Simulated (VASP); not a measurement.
# Sb on the Te site in Ge2Sb2Te5, part 9 of 9

Wanted: what Sb on the Te site costs in Ge2Sb2Te5 and how the lattice relaxes round it. The start is a computed cell from the Materials Project.

VASP 6.6.1, plane waves and PAW; the level of theory is named at each step.

So far. Step 9 (Relax the defect, with spin): The start already met the threshold, so nothing moved, which says little where the restoring forces are soft. Step 9 (Relax the defect, with spin): The 3 first neighbours (Sb) lie 2.98 Å from the site in the perfect crystal and 2.94 Å on average after the relaxation (-1.3 %).

## Step 10: The defect cell, charge -1

This step: r2SCAN; plane waves and PAW (Sb, Te, Ge) (VASP 6.6.1).

This cell carries charge -1, set by NELECT and balanced by a uniform background.

Contents of INCAR:

```
SYSTEM = Ge8Sb9Te19
PREC = Normal
ENCUT = 300
EDIFF = 1E-05
NELM = 120
ISMEAR = 0
SIGMA = 0.05
LREAL = Auto
ALGO = Normal
METAGGA = R2SCAN
LASPH = .TRUE.
NELECT = 192
NBANDS = 124
LORBIT = 11
LWAVE = True
LCHARG = .FALSE.
NCORE = 4
IBRION = 2
NSW = 50
ISIF = 2
EDIFFG = -0.03
POTIM = 0.4
MAXMIX = 40
ISYM = 0
```

Contents of POSCAR:

```
Ge8Sb9Te19
1.0
    8.5526839196      0.0000000000      0.0000000000
   -4.2763419598      7.4068415448      0.0000000000
    0.0000000000      0.0000000000     17.4155252126
Sb Te Ge
9 19 8
Direct
    0.3329378200      0.1645493700      0.4062903700
    0.0018747900      0.9992031800      0.3110203200
    0.0000000000      0.5000000000      0.3113282300
    0.4897047200      0.9901420500      0.3133930600
    0.5033170700      0.5061164500      0.3113128000
    0.0000000000      0.0000000000      0.6886717700
    0.0000000000      0.5000000000      0.6886717700
    0.5000000000      0.0000000000      0.6886717700
    0.5000000000      0.5000000000      0.6886717700
    0.3333333300      0.6666666700      0.4070019100
    0.8333333300      0.1666666700      0.4070019100
    0.8333333300      0.6666666700      0.4070019100
    0.1666666700      0.3333333300      0.5929980900
    0.1666666700      0.8333333300      0.5929980900
    0.6666666700      0.3333333300      0.5929980900
    0.6666666700      0.8333333300      0.5929980900
    0.1666666700      0.3333333300      0.1941118300
    0.1666666700      0.8333333300      0.1941118300
    0.6666666700      0.3333333300      0.1941118300
    0.6666666700      0.8333333300      0.1941118300
    0.3333333300      0.1666666700      0.8058881700
    0.3333333300      0.6666666700      0.8058881700
    0.8333333300      0.1666666700      0.8058881700
    0.8333333300      0.6666666700      0.8058881700
    0.0000000000      0.0000000000      0.0000000000
    0.0000000000      0.5000000000      0.0000000000
    0.5000000000      0.0000000000      0.0000000000
    0.5000000000      0.5000000000      0.0000000000
    0.3333333300      0.1666666700      0.0995643200
    0.3333333300      0.6666666700      0.0995643200
    0.8333333300      0.1666666700      0.0995643200
    0.8333333300      0.6666666700      0.0995643200
    0.1666666700      0.3333333300      0.9004356800
    0.1666666700      0.8333333300      0.9004356800
    0.6666666700      0.3333333300      0.9004356800
    0.6666666700      0.8333333300      0.9004356800
```

Contents of KPOINTS:

```
Automatic mesh
0
Gamma
2 2 1
0 0 0
```

Potentials, in the order of the species: Sb, Te and Ge (PBE family, release 64).

On the command line:

```bash
$ mpirun -np 4 vasp_std
```

The log of the run:

```text
[... set-up lines as in an earlier step ...]
 entering main loop
       N       E                     dE             d eps       ncg     rms          rms(c)
DAV:   1     0.157288910063E+02    0.15729E+02   -0.51177E+04   992   0.830E+02
DAV:   2    -0.774278466616E+03   -0.79001E+03   -0.75435E+03  1168   0.165E+02
DAV:   3    -0.848592272404E+03   -0.74314E+02   -0.72162E+02  1192   0.513E+01
DAV:   4    -0.850902533131E+03   -0.23103E+01   -0.22750E+01  1232   0.947E+00
DAV:   5    -0.850992871129E+03   -0.90338E-01   -0.90066E-01  1312   0.187E+00BRMIX: very serious problems
 the old and the new charge density differ
 old charge density:   191.00000 new  192.00002
    0.197E+01
DAV:   6    -0.821570500502E+03    0.29422E+02   -0.53461E+00  1208   0.764E+00    0.150E+01
DAV:   7    -0.822181653766E+03   -0.61115E+00   -0.28181E+00  1212   0.513E+00    0.556E+00
DAV:   8    -0.821967166144E+03    0.21449E+00   -0.74149E-01  1220   0.389E+00    0.244E+00
DAV:   9    -0.821953747740E+03    0.13418E-01   -0.19249E-01  1224   0.140E+00    0.179E+00
[...]
DAV:  15    -0.821956011977E+03    0.94117E-05   -0.18604E-05   752   0.107E-02
   1 F= -.82195601E+03 E0= -.82195601E+03  d E =-.821956E+03
[... from here on, the cycles between the ionic steps are left out ...]
   2 F= -.82205603E+03 E0= -.82205603E+03  d E =-.100022E+00
   3 F= -.82217705E+03 E0= -.82217705E+03  d E =-.221036E+00
   5 F= -.82223486E+03 E0= -.82223486E+03  d E =-.578160E-01
   7 F= -.82224986E+03 E0= -.82224986E+03  d E =-.139419E-01
   9 F= -.82225412E+03 E0= -.82225412E+03  d E =-.181987E-01
  11 F= -.82226532E+03 E0= -.82226532E+03  d E =-.112026E-01
  13 F= -.82227399E+03 E0= -.82227399E+03  d E =-.867238E-02
  15 F= -.82229462E+03 E0= -.82229462E+03  d E =-.206325E-01
  17 F= -.82232422E+03 E0= -.82232422E+03  d E =-.295977E-01
  19 F= -.82232770E+03 E0= -.82232770E+03  d E =-.330755E-01
  21 F= -.82235005E+03 E0= -.82235005E+03  d E =-.223480E-01
  23 F= -.82235374E+03 E0= -.82235374E+03  d E =-.260422E-01
  25 F= -.82236722E+03 E0= -.82236722E+03  d E =-.134817E-01
  27 F= -.82237061E+03 E0= -.82237061E+03  d E =-.326128E-02
  29 F= -.82237295E+03 E0= -.82237295E+03  d E =-.145903E-02
  31 F= -.82237420E+03 E0= -.82237420E+03  d E =-.921028E-03
  32 F= -.82237428E+03 E0= -.82237428E+03  d E =-.997443E-03
[...]
reached required accuracy - stopping structural energy minimisation
 writing wavefunctions
```

It took 22 min on 4 MPI ranks of AMD EPYC 9R45, shared host; peak memory 0.78 GiB; 82 min of CPU time.

OUTCAR, selected parts (step 10):

```text
  Total       12.5818099     12.5672381     14.0121300     -0.0037988      0.0407712     -0.0594958
  in kB       18.2718133     18.2506516     20.3489821     -0.0055168      0.0592095     -0.0864022
  external PRESSURE =      18.9571490 kB  Pullay stress =       0.0000000 kB

 POSITION                                       TOTAL-FORCE (eV/Angst)
 -----------------------------------------------------------------------------------
      2.13902      1.23396      7.27298        -0.012931     -0.011520     -0.004609
      0.06763      0.03413      5.61712         0.006296      0.012712      0.010123
      6.41608      3.69977      5.29134        -0.009236      0.006271     -0.005529
      4.21034      0.03637      5.61973         0.001433      0.007654     -0.003342
      2.13784      3.62393      5.61832         0.004583     -0.004744      0.000048
      4.27233      7.40664     12.03835         0.011425     -0.004131      0.009201
      6.41069      3.70135     11.76190         0.014773      0.015751     -0.012181
      4.27734      0.00006     12.03993        -0.006894     -0.007309      0.010842
      2.13592      3.70695     12.04702        -0.001935     -0.000591     -0.014198
     -0.05208      4.90454      7.12014        -0.001918      0.007092      0.014068
      6.41462      1.29667      7.12210         0.005494     -0.011465     -0.001798
      4.32995      4.90432      7.12147        -0.004068      0.005479      0.006684
      0.04108      2.44600     10.26985         0.004392      0.001916     -0.007367
     -2.14004      6.22222     10.26646         0.001964     -0.001444      0.000972
[...]
-----------------------------------------------------------------------------------
    total drift:                                0.000979      0.080047     -0.045782

  FREE ENERGIE OF THE ION-ELECTRON SYSTEM (eV)
  ---------------------------------------------------
  free  energy   TOTEN  =      -822.3742772677 eV

  energy  without entropy=     -822.3742772677  energy(sigma->0) =     -822.37427727

[... 2 parts as in an earlier step ...]

[... 2 further parts left out ...]
[key lines of the parts left out:]
E-fermi :   6.0135
```

The steps of the relaxation (22 of 32):

| step | energy less that of the first step (eV) | largest force (eV/Å) |
| --- | --- | --- |
| 1 | 0.0000 | 0.8368 |
| 2 | -0.1000 | 0.5735 |
| 4 | -0.2578 | 0.3003 |
| 5 | -0.2789 | 0.1993 |
| 7 | -0.2938 | 0.1210 |
| 8 | -0.2980 | 0.1003 |
| 10 | -0.3047 | 0.0994 |
| 11 | -0.3093 | 0.1504 |
| 13 | -0.3180 | 0.1712 |
| 14 | -0.3261 | 0.1490 |
| 16 | -0.3486 | 0.1387 |
| 17 | -0.3682 | 0.1216 |
| 19 | -0.3717 | 0.1379 |
| 20 | -0.3791 | 0.1235 |
| 22 | -0.3852 | 0.1714 |
| 23 | -0.3977 | 0.1099 |
| 25 | -0.4112 | 0.1236 |
| 26 | -0.4113 | 0.1046 |
| 28 | -0.4155 | 0.0589 |
| 29 | -0.4169 | 0.0352 |
| 31 | -0.4182 | 0.0340 |
| 32 | -0.4183 | 0.0248 |

The atoms that moved most (Å):

| atom | dx | dy | dz | length |
| --- | --- | --- | --- | --- |
| Ge36 | -0.001 | 0.001 | -0.334 | 0.334 |
| Ge29 | 0.000 | -0.002 | -0.306 | 0.306 |
| Sb5 | -0.003 | -0.125 | 0.197 | 0.233 |
| Sb7 | -0.004 | -0.002 | -0.232 | 0.232 |
| Sb2 | 0.048 | 0.040 | 0.201 | 0.210 |
| Sb1 | -0.005 | 0.015 | 0.197 | 0.198 |
| Sb4 | -0.020 | 0.109 | 0.162 | 0.196 |
| Ge32 | -0.007 | 0.000 | 0.177 | 0.177 |

Final coordinates:

```xyz
36
Lattice="8.5527 0.0000 0.0000 -4.2763 7.4068 0.0000 0.0000 0.0000 17.4155" Properties=species:S:1:pos:R:3 pbc="T T T"
Sb    2.1390    1.2340    7.2730
Sb   -4.2087    7.4410    5.6171
Sb   -2.1366    3.6998    5.2913
Sb   -0.0660    7.4432    5.6197
Sb    2.1378    3.6239    5.6183
Sb   -0.0040   -0.0002   12.0383
Sb   -2.1420    3.7013   11.7619
Sb    4.2773    0.0001   12.0399
Sb    2.1359    3.7070   12.0470
Te   -0.0521    4.9045    7.1201
Te    6.4146    1.2967    7.1221
Te    4.3300    4.9043    7.1215
Te    0.0411    2.4460   10.2699
Te   -2.1400    6.2222   10.2665
Te    4.2306    2.4452   10.2692
Te    2.1321    6.1820   10.2942
Te    0.0032    2.4624    3.3789
Te   -2.1373    6.1717    3.3776
Te    4.2729    2.4625    3.3783
Te    2.1386    6.1670    3.3014
Te    2.1348    1.2397   13.9529
Te   -0.0051    4.9380   13.9573
Te    6.4115    1.2387   13.9563
Te    4.2801    4.9393   13.9568
Te    0.0313    0.0180   -0.0566
Te   -2.1387    3.7037   -0.1061
Te    4.2455    0.0177   -0.0577
Te    2.1375    3.6662   -0.0564
Ge    2.1383    1.2322    1.4282
Ge    0.0109    4.9359    1.9055
Ge    6.4149    1.2137    1.9067
Ge    4.2691    4.9382    1.9113
Ge    0.0059    2.4636   15.8057
Ge   -2.1385    6.1712   15.8071
Ge    4.2727    2.4630   15.8011
Ge    2.1369    6.1730   15.3479
```

The run ended after 32 ionic steps, 0.418 eV below its first step, once the forces on the free atoms met EDIFFG = -0.03.

The 3 first neighbours (Sb) lie 2.98 Å from the site in the perfect crystal and 2.91 Å on average after the relaxation (-2.3 %).

## Step 11: Comparing the runs

Times are for 4 MPI ranks of AMD EPYC 9R45, shared host. The runs compared:

| no. | charge | electronic cycles | bands | ionic steps | pressure (GPa) | eigenvalues first band | time | memory (GiB) |
| --- | --- | --- | --- | --- | --- | --- | --- | --- |
| 1 | -1 | 174 | 124 | 32 | 1.896 | 85 | 22 min | 0.78 |
| 2 | 0 | 156 | 120 | 23 | -0.05173 | 84 | 29 min | 0.99 |
| 3 | 1 | 213 | 120 | 37 | -1.874 | 84 | 25 min | 0.77 |

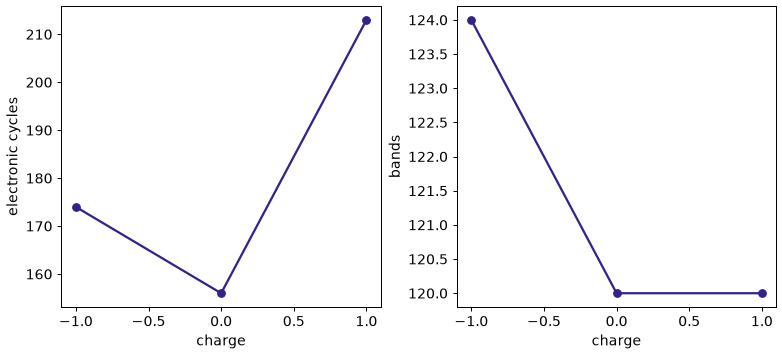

The series as plots.

## Step 12: Formation energies

This step: point defect, r2SCAN; plane waves and PAW (VASP 6.6.1).

No new run; the numbers come from the runs before.

Numbers from this step:

| Property | Result |
| --- | --- |
| formation energy of the neutral defect | 0.2559 eV |
| gap of the host | 0.5472 eV |
| dielectric constant in the correction | 59.65 |

Formation energies (Te from its element, Sb from its element), with the Fermi level at the valence top and at the conduction bottom (gap 0.55 eV):

| charge | at valence top (eV) | at conduction bottom (eV) | correction included (eV) |
| --- | --- | --- | --- |
| 0 | 0.26 | 0.26 | 0.00 |
| +1 | 0.45 | 1.00 | 0.02 |
| −1 | 0.28 | -0.27 | 0.02 |

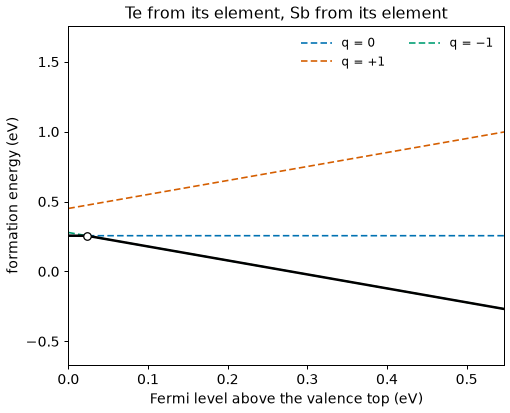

Formation energy against Fermi level; the thick line follows the lowest charge state and circles mark the transition levels.

E_f is E(defect cell) less E(perfect cell), corrected for the atoms exchanged with their references. For charge q, q times the Fermi level (the perfect cell's valence-band top plus E_F) and an image-charge term are added.

References, in eV an atom: Sb -25.696 (crystal R-3m) and Te -25.412 (crystal P3_121). They were run at the supercell's cutoff and functional, without U, and count both elements from their own phases.

By charge state:

| charge | formation energy, Fermi level at the valence-band top (eV) | of which image charge (eV) | shift of the far core potentials (eV) | moment (μB) | largest move from the displaced start (Å) |
| --- | --- | --- | --- | --- | --- |
| -1 | 0.279 | 0.017 | 0.048 | no spin | 0.33 |
| 0 | 0.256 | 0.000 | 0.034 | 0.01 | 0.35 |
| +1 | 0.451 | 0.017 | 0.008 | 0.01 | 0.39 |

The image-charge term is the point-charge Madelung energy over a dielectric constant of 59.65 (electrons and ions), scaled by 1 − (1 − 1/ε)/3. The potential shift aligns the single-particle levels and is not added to the energies; levels within 0.4 eV of an edge, or in cells whose shift exceeds 0.2 eV, are left out, since at this cell size they may be band states; some may be the defect's own. For a gap this small the dielectric constant converges slowly with the mesh and is likely too large, which makes the image terms too small.

Levels between neighbouring charges run, above the valence-band top: (0/-1) at 0.02 eV and (+1/0) at -0.19 eV. The gap of the perfect cell on its mesh is 0.55 eV; a level outside it means that one of its two charges is never the lower one for a Fermi level in the gap. Without the image-charge terms (0/-1) would lie at 0.01 eV, next to a band edge, so this level is mostly the correction.

## Step 13: What came out

```
formation energy at charge -1 : 0.279 eV
formation energy at charge 0  : 0.256 eV
formation energy at charge +1 : 0.451 eV
gap of the host               : 0.547 eV
```

Sb on the Te site costs 0.28 eV at charge -1, 0.26 eV at charge 0 and 0.45 eV at charge +1 with the Fermi level at the valence-band top, with every exchanged atom at the energy of its element. At charge 0: The 3 first neighbours (Sb) lie 2.98 Å from the site in the perfect crystal and 2.93 Å on average after the relaxation (-1.6 %). At charge +1: The 3 first neighbours (Sb) lie 2.98 Å from the site in the perfect crystal and 2.94 Å on average after the relaxation (-1.3 %). At charge -1: The 3 first neighbours (Sb) lie 2.98 Å from the site in the perfect crystal and 2.91 Å on average after the relaxation (-2.3 %). With the Fermi level at the valence-band top the lowest of the charge states run is 0, and at the conduction-band bottom -1. Semilocal functionals make the gap too small, so transition levels near the band edges are uncertain. At charge 0 the unpaired carrier holds well under 1 μB and is spread over several levels, so that state is not a localised one at this level and the charge correction does not strictly apply between it and its neighbours. Where a line falls below zero the defect would form of itself and pin the Fermi level, or these elemental references lie outside the host's range of stability. The supercell of 36 atoms is small, so interactions between images remain.

[Lines on the potential files, build, host, timing and source positions are cut from VASP's logs without a mark.]

[Logs are printed without paths, hosts, clocks, repeated set-up lines and the standing remarks that a program may print on its own settings, such as how far it seeks lower states.]

[Hosts, paths, dates, database ids (printed as entryN), source tags and the programs' standing remarks are cut or masked in the printed files.]

[Runs that stopped without an error message from VASP are left out.]

[In band tables of VASP the shares of atoms and orbitals are scaled to a sum of 1 inside the atoms' spheres.]
